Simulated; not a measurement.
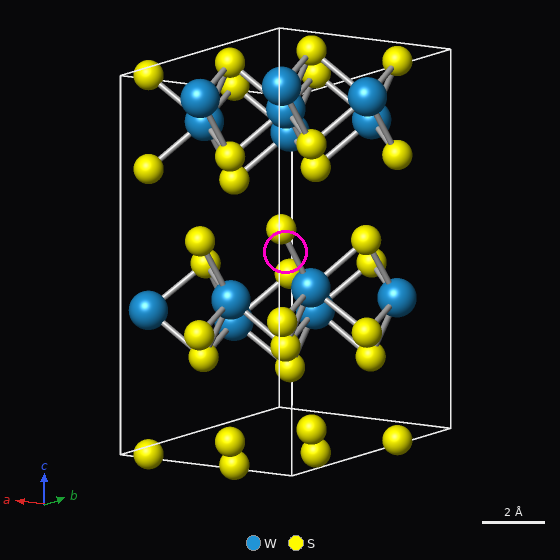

We look at a ball-and-stick model of the crystal from a general direction. Atoms at the boundary of the supercell (the box) are drawn once for each face, edge or corner they touch. The host is WS2, in a cell of 36 sites, and the cell carries a charge of -1. A ring marks the defect's site.

Question: What kind of defect was put in?

Answer: A sulfur vacancy. Around the empty site lie three W at about 2.4 Å.

Setup: DFT PBEsol, scalar-relativistic, plane waves, PAW; a kinetic-energy cutoff of 420 eV, k-points on a 2×2×2 grid, Gaussian smearing of 0.01 eV, collinear spins.

Question: Does the defective cell carry a moment?

Answer: No net moment in this solution; with an odd number of electrons that comes from partly filled bands.

The atoms were relaxed in the host's cell with DFT PBEsol, scalar-relativistic, plane waves, PAW.

The PBEsol relaxation behind this (35 atoms in its input) took 6.6 min of wall time on 4 threads of AMD EPYC (Zen 3), with a peak memory of 2.7 GiB. The machine was shared, and the program was a development build.
